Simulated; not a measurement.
# Angle-resolved view of the (100) face of fcc Ni (8-atom slab)

Wanted: the bands by layer, the work function or ionisation potential, and valence spectra of the (100) face of fcc Ni (8-atom slab).

From the literature, measured:
- Work function, clean Ni(100): 5.2 eV (UPS, spectrum width with He I; sputtered and annealed single crystal in ultra high vacuum). “Adsorption of Carbon Dioxide on Mono-Layer Thick Oxidized Samarium Films on Ni(100)”, 2021, pmc:8401028.

Program: an electronic-structure code. Level of theory: DFT, PBEsol, plane-wave PAW, default files, scalar-relativistic. Results are calculated unless marked as measured.

## Step 1: The structure

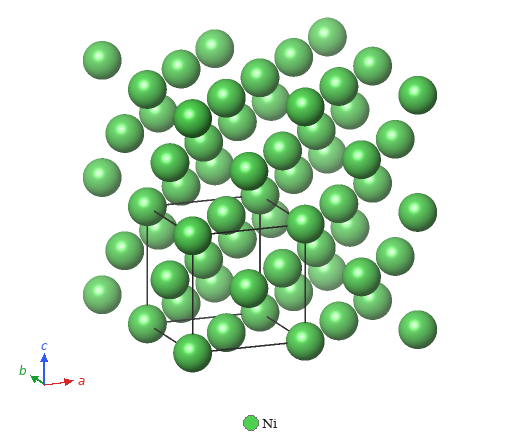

Start, viewed slightly off an axis; nickel green. 2×2×2 cells are drawn. This picture shows the conventional cell, with its axes. Some periodic images of atoms are drawn too.

## Step 2: The crystal that the slab is cut from

The crystal itself, as given and without relaxation, is the reference for what the surface changes.

File input.yaml:

```yaml
crystal:
  lattice:
    - [0.0, 1.761935, 1.761935]
    - [1.761935, 0.0, 1.761935]
    - [1.761935, 1.761935, 0.0]
  atoms:
    - { symbol: Ni, position: [0.0, 0.0, 0.0], spin: 1.0 }
magnetization:
  spin_polarized: true
kpoints:
  mp_grid: { grid: [12, 12, 12] }
scf:
  occupations: { method: fermi_dirac, width: 0.05 }
  n_extra_bands: 4
hamiltonian:
  xc: pbesol
  pseudopotentials: { kind: paw }
output:
  forces: true
  stress: true
```

Launch:

```sh
> dft run input.yaml --threads 4 --pin off --max-ram 12288MiB --backend cpu --events-out ev --progress --plain --runs-dir out
```

Numbers of over 12 decimals in the logs are rounded to 6 here.

The log of the run:

```text
Warning: the band count 13 (scf.n_extra_bands) hosts the net moment |M| = 1.0000 μB (N_el = 18) but caps the reachable moment at 2·n_bands − N_el = 8.0000 μB, below the 14 bands that the automatic rule leaves for it — a moment growing past the seed, or the majority channel's smearing tail, pins there with fewer empty majority states than that count leaves; raise or omit scf.n_extra_bands unless the cap is intended
scf.n_extra_bands = 4 over 9 filled bands (N_el = 18.0): the run solves 13 bands
Engine: dft, aarch64-unknown-linux-gnu
Pseudopotentials: kind: paw
Pseudopotential: Ni, paw, valence charge 18, recommended cutoff 420 eV (normal), Ni.paw
Functional definition: PBEsol
  exchange = pbesol_x
  correlation = pbesol_c
Crystal: 1 atoms, lattice volume = 10.940 Å³
Basis set: ecut = 420 eV, 181 PW (Γ), exchange–correlation on 36×36×36 points (8 copies of the dense FFT grid, shifted against one another)
Bands: 13, of which v1, the nominal top of the filled ones, is band 9 counted from 1 (8 counted from 0)
Symmetry: 48 space group operations
Space group: Fm-3m (ITA 225), of the structure as read, at distance tolerance 2.2e-5 Å
Magnetic group: BNS 225.116 (UNI 1618), of the structure as read, at distance tolerance 2.2e-5 Å
k-points: 72 of 1728
Non-local potential: Ni, projectors of the file, l = 0: 3, l = 1: 2, l = 2: 3, l = 3: 1
PAW form: soft (Blöchl's): semilocal exchange-correlation on the pseudo side does not see the compensation charge
PAW frozen core: Ni, regenerated for the run's functional, and the local potential with it (the file was generated under x = pbe(κ = 0.804, μ = 0.219515), c = pbe(β = 0.066725))
PAW one-centre angular grid: Ni, 590 points (default); XC on 64 Gauss nodes
Initial density: superposition of atomic densities (chi_scale 0.1, normalization cell)
Starting moments: Σ|m| = 1 μB on 1 of 1 site
Initial wavefunctions: pseudopotential atomic-orbital guess
Functional: x = pbesol(κ = 0.804, μ = 0.123457), c = pbesol(β = 0.046)
SCF iter   1: F=—  HF=-5804.380955 eV  |F-HF|=—  |Δ(HF+E_count)|=         —  Δρ=6.39e-2 (↑5.55e-2 ↓6.39e-2)  dr2=9.09e-1  dr2_m=9.44e-3  M=0.842 μB ∫|m|=0.901 μB  β_m=0.30  ethr=3.10e-3  ⟨swp⟩=5.6  Hψ=9802  notcnv=0
Mixer restart at iter 1: flushing history
preconditioner: auto → none  [metal: Δε(μ)=0.016 eV  Ē_g=13.275 eV  σ=0.050 eV  W_gap=0.08  n_scr=0 (ndim 8)  ℏωp=35.5 eV  f_vac=0.000  D(μ)=1.30/eV (n_scr^D=14)]
SCF iter   2: F=—  HF=-5804.111704 eV  |F-HF|=—  |Δ(HF+E_count)|=   2.69e-1  Δρ=4.36e-2 (↑3.41e-2 ↓4.36e-2)  dr2=2.95e-1  dr2_m=9.34e-3  M=0.790 μB ∫|m|=0.849 μB  β_m=0.25  ethr=3.10e-3  ⟨swp⟩=2.8  Hψ=4450  notcnv=0
SCF iter   3: F=—  HF=-5804.293921 eV  |F-HF|=—  |Δ(HF+E_count)|=   1.82e-1  Δρ=1.72e-2 (↑1.15e-2 ↓1.72e-2)  dr2=2.38e-2  dr2_m=5.32e-3  M=0.802 μB ∫|m|=0.862 μB  β_m=0.62  ethr=1.64e-3  ⟨swp⟩=2.3  Hψ=3228  notcnv=0
SCF iter   4: F=—  HF=-5804.887739 eV  |F-HF|=—  |Δ(HF+E_count)|=   5.94e-1  Δρ=3.02e-2 (↑8.32e-3 ↓3.02e-2)  dr2=8.47e-2  dr2_m=1.62e-2  M=0.712 μB ∫|m|=0.795 μB  β_m=0.62  ethr=1.32e-4  ⟨swp⟩=2.4  Hψ=3798  notcnv=0
SCF iter   5: F=—  HF=-5804.935960 eV  |F-HF|=—  |Δ(HF+E_count)|=   4.82e-2  Δρ=1.89e-2 (↑6.13e-3 ↓1.89e-2)  dr2=3.73e-2  dr2_m=5.21e-3  M=0.703 μB ∫|m|=0.788 μB  β_m=0.81  ethr=1.32e-4  ⟨swp⟩=2.1  Hψ=3390  notcnv=0
SCF iter   6: F=—  HF=-5804.960459 eV  |F-HF|=—  |Δ(HF+E_count)|=   2.45e-2  Δρ=1.33e-3 (↑7.63e-4 ↓1.33e-3)  dr2=2.82e-4  dr2_m=8.73e-6  M=0.689 μB ∫|m|=0.778 μB  β_m=0.91  ethr=1.32e-4  ⟨swp⟩=2.1  Hψ=3238  notcnv=0
SCF iter   7: F=—  HF=-5804.960563 eV  |F-HF|=—  |Δ(HF+E_count)|=   1.04e-4  Δρ=2.77e-4 (↑1.84e-4 ↓2.77e-4)  dr2=1.46e-5  dr2_m=2.63e-7  M=0.688 μB ∫|m|=0.777 μB  β_m=0.95  ethr=1.56e-6  ⟨swp⟩=2.4  Hψ=3660  notcnv=0
SCF iter   8: F=—  HF=-5804.960565 eV  |F-HF|=—  |Δ(HF+E_count)|=   2.14e-6  Δρ=5.42e-5 (↑5.42e-5 ↓3.55e-5)  dr2=4.36e-7  dr2_m=1.20e-8  M=0.688 μB ∫|m|=0.777 μB  β_m=0.93  ethr=8.12e-8  ⟨swp⟩=2.0  Hψ=2419  notcnv=0
SCF iter   9: F=—  HF=-5804.960565 eV  |F-HF|=—  |Δ(HF+E_count)|=   8.61e-8  Δρ=1.72e-5 (↑1.03e-5 ↓1.72e-5)  dr2=4.56e-9  dr2_m=1.85e-8  M=0.688 μB ∫|m|=0.777 μB  β_m=0.96  ethr=2.42e-9  ⟨swp⟩=2.2  Hψ=2611  notcnv=0
SCF iter  10: F=-5804.960565 eV  HF=-5804.960565 eV  |F-HF|=3.36e-10  |Δ(HF+E_count)|=   4.45e-9  Δρ=1.92e-6 (↑1.92e-6 ↓6.35e-7)  dr2=4.02e-10  dr2_m=4.69e-11  M=0.688 μB ∫|m|=0.777 μB  ethr=2.54e-11  ⟨swp⟩=1.6  Hψ=5682  notcnv=0
SCF 1 converged in 10 iterations: F = -5804.960565 eV  dr2 = 4.02e-10
  greatest PAW one-centre occupation: 1.001 electrons in one spin orbital (limit 2), on the Ni atom at site 0 (counted from 0), in its partial waves of l = 1
SCF converged after 10 iterations
Magnetization: 0.6882 μB (9.3441 up, 8.6559 down)
Absolute magnetization: 0.7778 μB (∫|ρ↑−ρ↓|, with the PAW one-centre terms)
Spin contamination: 0.0070 ħ² per cell (⟨S²⟩ above its minimum at these occupations)
Per-site moments (μB) at R_I (Å): [(0.726456, 1.027848)]
Free energy (F): -5804.960565 eV
Harris-Foulkes:  -5804.960565 eV  (|F-HF|=3.36e-10)
Internal energy: -5804.946379 eV  (E = F + TS)
E sigma→0 (E₀):  -5804.953472 eV
Entropy (-TS):   -0.014186 eV (-14.186 meV/atom)
Fermi energy:    17.876852 eV
--- Per-component energies (eV) ---
  E_band       = -288.290753
  E_kinetic    = 282.047333
  E_local      = -3444.118255  (includes V_loc(G=0)·N_el)
  E_nonlocal   = 636.205974
  E_hartree    = 1434.648920
  E_xc         = -84.329705
  E_vxc        = -109.130678  (∫ρ·V_xc dr)
  E_paw        = -1594.497062  (= ΣΔE_a)
  E_vpaw       = -522.592002  (= ΣTr[D̂ρ^β])
  E_aug_tail   = 0.000572  (compensation charges beyond the density's cutoff)
  E_ewald      = -3035.101444
  E_core_change = 0.197289  (= ΣΔE_core)
  E_smearing   = -0.014186  (= −TS)
  E_closure    = -0.000000  (closes the sum)
  Σ components = -5804.960565   (vs F -5804.960565, Δ=0.00e0)
--- Forces (eV/Å), atoms counted from 1 ---
  atom   1  Ni    -0.00000000     0.00000000     0.00000000
  max |Σ_I F_I| component: 6.57e-32 eV/Å
--- Stress (GPa, compression-positive) ---
      -10.190924      -0.000000      -0.000000
        0.000000     -10.190924       0.000000
        0.000000       0.000000     -10.190924
  P = ⅓ Tr σ = -10.1909 GPa (-101.909 kbar)
```

Wall time 4.8 s (4 threads of Arm Neoverse V1, shared host); peak memory 0.3 GiB.

This step gave:

```
free energy             : -5804.9606 eV
energy at zero smearing : -5804.9535 eV
smearing term TS        : 0.01419 eV
Fermi energy            : 17.88 eV
magnetization           : 0.6882 μB
absolute magnetization  : 0.7778 μB
site moments            : 0.7265 μB
symmetry operations     : 48
pressure                : -10.19 GPa
```

At this lattice the functional leaves a pressure of -10.2 GPa, which narrows the bands against the functional's own equilibrium.

The run ends at a pressure of -10.19 GPa.

## Step 3: Relaxation

System of this step: Ni. The cell holds 8 atoms: 8 Ni. Cell: a = 2.492 Å, b = 3.524 Å, c = 25.334 Å, α = 90.0°, β = 90.0°, γ = 135.0°. It derives from Ni. How the cell was made: stoichiometric; both faces alike. Regions: L1, 1 atom (1 Ni); L2, 1 atom (1 Ni); L3, 1 atom (1 Ni); mid, 2 atoms (2 Ni); rest, 3 atoms (3 Ni). Vacuum lies along c.

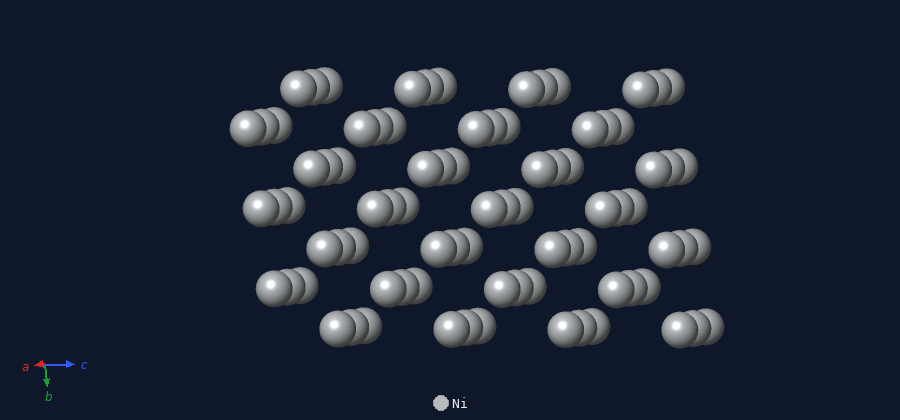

The cell of this step (nickel light grey). 2×3×1 cells are drawn. Some periodic images of atoms are drawn too.

Levels and vacuum steps follow bond lengths, so the atoms are relaxed first. 2 atoms are held to stand for the bulk.

File input.yaml:

```yaml
crystal:
  lattice:
    - [2.491752373, 0.0, 0.0]
    - [-2.491752373, 2.491752373, 0.0]
    - [0.0, 0.0, 25.333545]
  atoms:
    - { symbol: Ni, position: [1.0, 1.0, 0.743423196], spin: 1.0 }
    - { symbol: Ni, position: [1.0, 0.5, 0.673873712], spin: 1.0 }
    - { symbol: Ni, position: [1.0, 1.0, 0.604324227], spin: 1.0 }
    - { symbol: Ni, position: [1.0, 0.5, 0.534774742], spin: 1.0 }
    - { symbol: Ni, position: [1.0, 1.0, 0.465225258], spin: 1.0 }
    - { symbol: Ni, position: [1.0, 0.5, 0.395675773], spin: 1.0 }
    - { symbol: Ni, position: [1.0, 1.0, 0.326126288], spin: 1.0 }
    - { symbol: Ni, position: [1.0, 0.5, 0.256576804], spin: 1.0 }
magnetization:
  spin_polarized: true
kpoints:
  mp_grid: { grid: [16, 16, 1] }
scf:
  occupations: { method: fermi_dirac, width: 0.05 }
  n_extra_bands: 8
hamiltonian:
  xc: pbesol
  pseudopotentials: { kind: paw }
output:
  forces: true
  write_potential: true
  volumetric_format: []
relax:
  f_tol: 0.03
  max_steps: 45
  constraints: [{ sites: [3, 4] }]
```

The log of the run:

```text
[...]
Crystal: 8 atoms, lattice volume = 157.292 Å³
Basis set: ecut = 420 eV, 3053 PW (Γ), exchange–correlation on 36×48×360 points (8 copies of the dense FFT grid, shifted against one another)
Bands: 80, of which v1, the nominal top of the filled ones, is band 72 counted from 1 (71 counted from 0)
Symmetry: 16 space group operations
[...]
k-points: 45 of 256
[...]
Starting moments: Σ|m| = 8 μB on 8 of 8 sites
[...]
SCF iter   1: F=—  HF=-46429.929500 eV  |F-HF|=—  |Δ(HF+E_count)|=         —  Δρ=3.02e-2 (↑1.64e-2 ↓3.02e-2)  dr2=7.33e0  dr2_m=2.02e-1  M=7.463 μB ∫|m|=7.781 μB  β_m=0.30  ethr=3.10e-3  ⟨swp⟩=6.7  Hψ=30443  notcnv=0
[...]
spin=Collinear: LDOS preconditioning applied to the charge; magnetization (m = ρ↑ − ρ↓) channel mixes plain (no charge-response kernel on spin).
SCF iter   2: F=—  HF=-46430.851686 eV  |F-HF|=—  |Δ(HF+E_count)|=   9.22e-1  Δρ=1.34e-2 (↑1.34e-2 ↓1.09e-2)  dr2=7.78e-1  dr2_m=5.59e-2  M=7.082 μB ∫|m|=7.529 μB  β_m=0.31  ethr=3.10e-3  ⟨swp⟩=2.3  Hψ=12623  notcnv=0  defer=34
[...]
SCF iter  12: F=-46437.580109 eV  HF=-46437.580119 eV  |F-HF|=1.00e-5  |Δ(HF+E_count)|=   2.10e-6  Δρ=6.34e-5 (↑1.83e-5 ↓6.34e-5)  dr2=1.15e-5  dr2_m=1.00e-6  M=5.267 μB ∫|m|=5.983 μB  ethr=5.44e-9  ⟨swp⟩=9.6  Hψ=66034  notcnv=0
SCF 1 converged in 12 iterations: F = -46437.580109 eV  dr2 = 1.15e-5
[...]
relax step   1: F+E_penalty+E_count = -46437.58010902 eV  Δ(F+E_penalty+E_count) = +0.000e0 eV  max|allowed force component| = 7.382e-1 eV/Å  Δτ_max = 0.0000 Å  (12 SCF iters, dr2 threshold 2.25e-5 eV, accepted)
[...]
Starting moments: Σ|m| = 8 μB on 8 of 8 sites; this step starts from the density that it was given
[...]
iter 1 solved again at ethr=2.99e-4 eV; its pass at ethr=3.10e-3 eV (dr2=4.30e-1 eV) is discarded
[...]
SCF iter   8: F=-46437.679825 eV  HF=-46437.679857 eV  |F-HF|=3.24e-5  |Δ(HF+E_count)|=   1.45e-5  Δρ=9.14e-5 (↑3.46e-5 ↓9.14e-5)  dr2=3.40e-5  dr2_m=1.62e-6  M=5.237 μB ∫|m|=5.936 μB  ethr=2.37e-8  ⟨swp⟩=10.5  Hψ=69426  notcnv=0
SCF 2 converged in 8 iterations: F = -46437.679825 eV  dr2 = 3.40e-5
relax step   2: F+E_penalty+E_count = -46437.67982475 eV  Δ(F+E_penalty+E_count) = -9.972e-2 eV  max|allowed force component| = 4.715e-1 eV/Å  Δτ_max = 0.1091 Å  (8 SCF iters, dr2 threshold 3.41e-5 eV, accepted)
[...]
SCF iter   9: F=-46437.734385 eV  HF=-46437.734389 eV  |F-HF|=3.89e-6  |Δ(HF+E_count)|=   2.08e-6  Δρ=3.03e-5 (↑1.35e-5 ↓3.03e-5)  dr2=4.56e-6  dr2_m=2.05e-7  M=5.176 μB ∫|m|=5.849 μB  ethr=9.65e-9  ⟨swp⟩=10.8  Hψ=68710  notcnv=0
SCF 3 converged in 9 iterations: F = -46437.734385 eV  dr2 = 4.56e-6
[...]
relax step   3: F+E_penalty+E_count = -46437.73438481 eV  Δ(F+E_penalty+E_count) = -5.456e-2 eV  max|allowed force component| = 6.238e-2 eV/Å  Δτ_max = 0.1618 Å  (9 SCF iters, dr2 threshold 1.39e-5 eV, accepted)
SCF iter   1: F=—  HF=-46437.735470 eV  |F-HF|=—  |Δ(HF+E_count)|=         —  Δρ=7.83e-4 (↑4.12e-4 ↓7.83e-4)  dr2=4.32e-3  dr2_m=1.54e-4  M=5.175 μB ∫|m|=5.850 μB  β_m=0.65  ethr=4.23e-5  ⟨swp⟩=4.0  Hψ=14814  notcnv=0  defer=58
[...]
SCF iter  13: F=-46437.735029 eV  HF=-46437.735029 eV  |F-HF|=7.05e-8  |Δ(HF+E_count)|=  2.91e-10  Δρ=3.13e-6 (↑5.21e-7 ↓3.13e-6)  dr2=7.16e-8  dr2_m=2.52e-9  M=5.182 μB ∫|m|=5.857 μB  ethr=5.81e-11  ⟨swp⟩=7.0  Hψ=44901  notcnv=0
SCF 4 converged in 13 iterations: F = -46437.735029 eV  dr2 = 7.16e-8
relax step   4: F+E_penalty+E_count = -46437.73502930 eV  Δ(F+E_penalty+E_count) = -6.445e-4 eV  max|allowed force component| = 6.194e-4 eV/Å  Δτ_max = 0.0141 Å  (13 SCF iters, accepted)
NSCF: frozen V_eff on 45 k-points
the band table was solved once a step of the walk had ended and its energy, with any forces and stress, was formed, with the checks that follow a solve (32160 applications of the Hamiltonian). They found nothing against the state; the energy, forces and stress were not computed again (output.eigenvalues in the input reference)
WARN: The output density's exchange-correlation potential varies sharply where the density is thin. Do not read a vacuum level from v_tot or v_xc, or from such a field of the output density. On a cell that repeats whose density bears no net charge and no dipole along the vacuum's axis use v_es (v_loc + v_h of the components); under efield.dipole_correction with no amplitude use v_es + v_field, which holds any externa [...]
SCF converged after 13 iterations
Magnetization: 5.1815 μB (74.5908 up, 69.4092 down)
Absolute magnetization: 5.8626 μB (∫|ρ↑−ρ↓|, with the PAW one-centre terms)
[...]
Per-site moments (μB) at R_I (Å): [(0.749867, 0.989522), (0.677584, 0.989522), (0.667025, 1.007328), (0.645708, 1.007328), (0.645708, 1.007328), (0.667025, 1.007328), (0.677584, 0.989522), (0.749867, 0.989522)]
Free energy (F): -46437.735029 eV
[...]
Internal energy: -46437.622184 eV  (E = F + TS)
E sigma→0 (E₀):  -46437.678607 eV
Entropy (-TS):   -0.112845 eV (-14.106 meV/atom)
Fermi energy:    7.772188 eV
[...]
--- Forces (eV/Å), atoms counted from 1 ---
  atom   1  Ni     0.00000000    -0.00000000    -0.00059190
  atom   2  Ni    -0.00000000    -0.00000000    -0.00059667
  atom   3  Ni     0.00000000    -0.00000000     0.00061945
  atom   4  Ni     0.00000000    -0.00000000    -0.34840271
  atom   5  Ni     0.00000000    -0.00000000     0.34840271
  atom   6  Ni     0.00000000    -0.00000000    -0.00061945
  atom   7  Ni    -0.00000000    -0.00000000     0.00059667
  atom   8  Ni     0.00000000    -0.00000000     0.00059190
  max |Σ_I F_I| component: 4.88e-17 eV/Å
--- Band table (eV; the first three rows and the last of 90) ---
  k-point 0 ↑: bands = [... 68 lower, 6.8601, 6.8601, 6.9511, 7.0954, 7.1404, 7.1404, 7.1763, 7.2167, ... 4 higher]
  k-point 1 ↑: bands = [... 68 lower, 6.7824, 6.8890, 7.0153, 7.0159, 7.1023, 7.1462, 7.1519, 7.1587, ... 4 higher]
  k-point 2 ↑: bands = [... 68 lower, 6.7360, 6.7564, 6.7971, 6.9634, 6.9995, 7.0956, 7.1777, 7.2686, ... 4 higher]
  k-point 44 ↓: bands = [... 68 lower, 8.1159, 8.1159, 8.3736, 8.3736, 10.3617, 10.3617, 11.4838, 11.4838, ... 4 higher]
--- Relaxed structure (4 steps of the walk, 4 accepted, 0 SCFs on fresh bases) ---
  F+E_penalty+E_count = -46437.73502930 eV   max|allowed force component| = 6.194e-4 eV/Å
  atoms:
    - { symbol: Ni, position: [1.000000, 1.000000, 0.733288] }
    - { symbol: Ni, position: [1.000000, 0.500000, 0.669029] }
    - { symbol: Ni, position: [1.000000, 1.000000, 0.601518] }
    - { symbol: Ni, position: [1.000000, 0.500000, 0.534774742] }
    - { symbol: Ni, position: [1.000000, 1.000000, 0.465225258] }
    - { symbol: Ni, position: [1.000000, 0.500000, 0.398482] }
    - { symbol: Ni, position: [1.000000, 1.000000, 0.330971] }
    - { symbol: Ni, position: [1.000000, 0.500000, 0.266712] }
```

Run time: 2.3 min. Hardware: 4 threads; peak memory 1.2 GiB.

The steps of the relaxation:

```
step  energy less that of the first step (eV)  largest force component (eV/Å)
   1                                   0.0000                          0.7382
   2                                  -0.0997                          0.4715
   3                                  -0.1543                          0.0624
   4                                  -0.1549                          0.0006
```

The run keeps the 16 symmetry operations that it works with, so distortions that break them were not tested.

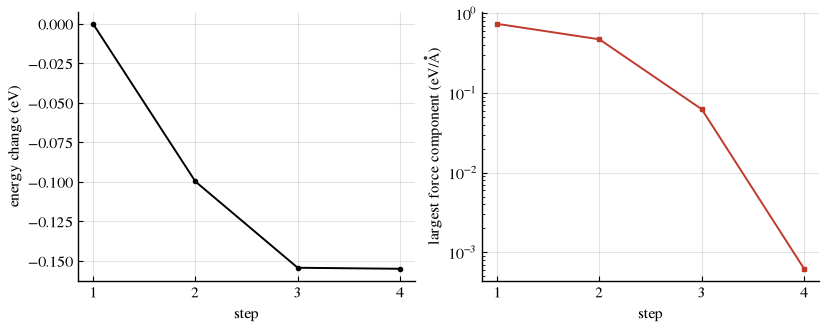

Energy and largest force along the relaxation.

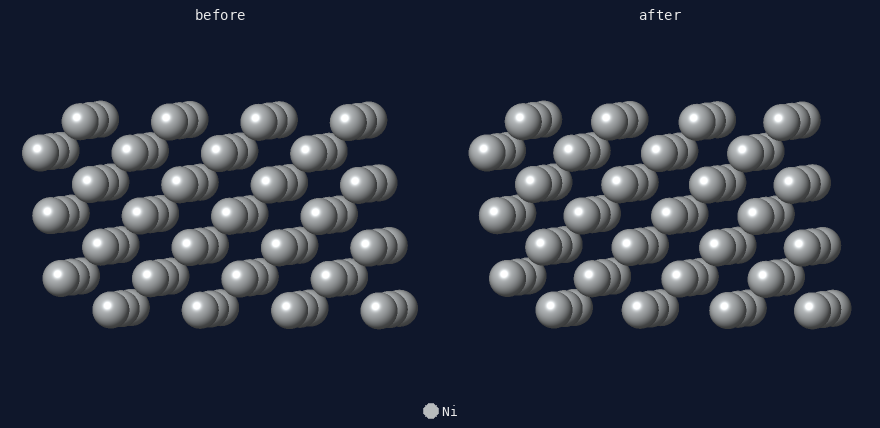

Before and after, at one scale.

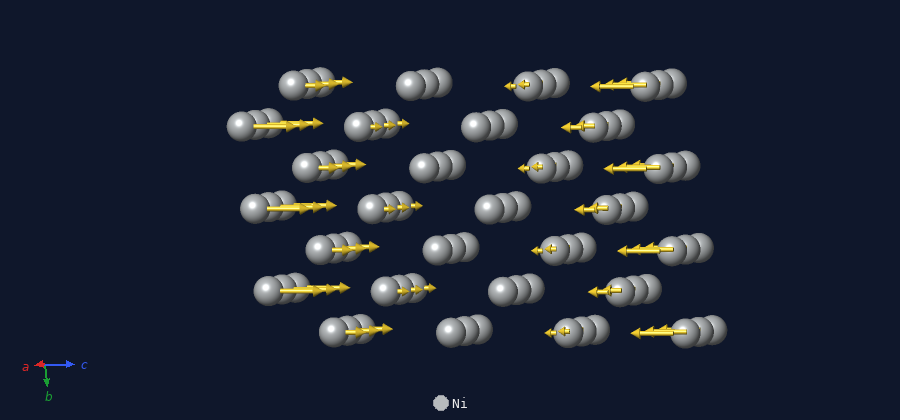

Displacements in the relaxation, exaggerated; the longest in the cell stands for 0.26 Å. 2×3×1 cells are drawn. Some periodic images of atoms are drawn too.

The atoms that moved most (Å):

```
atom     dx     dy      dz  length
 Ni1  0.000  0.000  -0.257   0.257
 Ni8  0.000  0.000   0.257   0.257
 Ni7  0.000  0.000   0.123   0.123
 Ni2  0.000  0.000  -0.123   0.123
 Ni3  0.000  0.000  -0.071   0.071
 Ni6  0.000  0.000   0.071   0.071
```

This step gave:

| Quantity | Value |
| --- | --- |
| free energy | -46437.7350 eV |
| energy at zero smearing | -46437.6786 eV |
| smearing term TS | 0.1128 eV |
| Fermi energy | 7.772 eV |
| magnetization | 5.182 μB |
| absolute magnetization | 5.863 μB |
| site moments | 0.7499, 0.6776, 0.6670, 0.6457, 0.6457, 0.6670, 0.6776, 0.7499 μB |
| symmetry operations | 16 |
| work function, upper face | 5.024 eV |
| work function, lower face | 5.024 eV |

The relaxation ends 19 meV an atom lower, with a largest force component of 6.2e-4 eV/Å on the free atoms.

(Part 1 of 2 ends here.)

[Logs are printed without paths, hosts, clocks, repeated set-up lines and the standing remarks that a program may print on its own settings, such as how far it seeks lower states.]

[Hosts, paths, dates, database ids (printed as entryN), source tags and the programs' standing remarks are cut or masked in the printed files.]

[Maps of the electrostatic potential energy from the program leave out the sawtooth potential of an applied field or a dipole correction, so their vacuum need not be flat; work functions include it.]
